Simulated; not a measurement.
# Relaxation around C on the P site in GaP

C on the P site in GaP, a crystal with space group F4̄3m: charge state +1, in a supercell of 54 atoms whose total spin moment was set to 2 μB. The atoms were relaxed with r²SCAN.

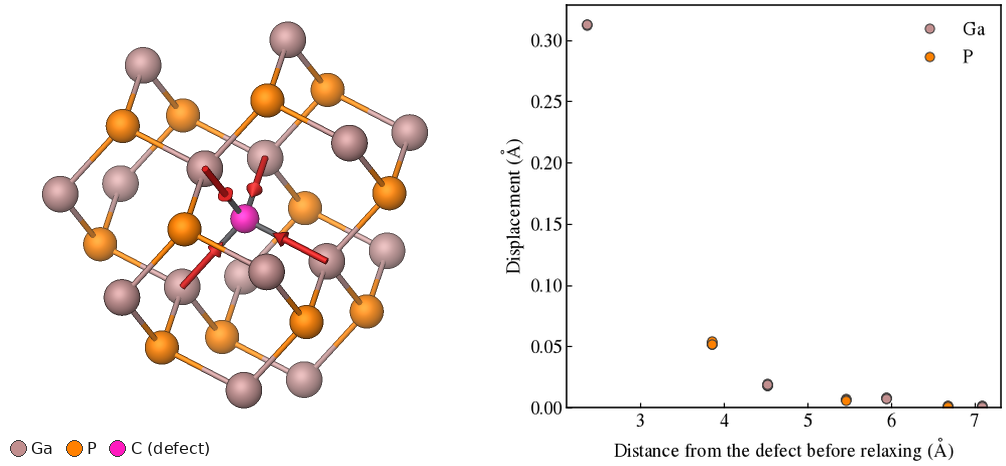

Left: the surroundings of the defect before relaxing, with arrows 5 times as long as the displacements. Right: how far each other atom moves.

The nearest neighbours of the C atom are four Ga. Their distance from it shrinks from 2.36 to 2.05 Å on average. The largest displacement of another atom is 0.31 Å; beyond 5.8 Å, half the shortest distance between a defect and its periodic image, no atom moves by more than 0.01 Å.

The run (relaxation of atoms, r2SCAN, spin-polarised, Ga27P26C, 54 atoms, charge +1, k-mesh 2×2×2, cutoff 500 eV) took 18 min on 4 threads of Arm Neoverse V2, shared host.
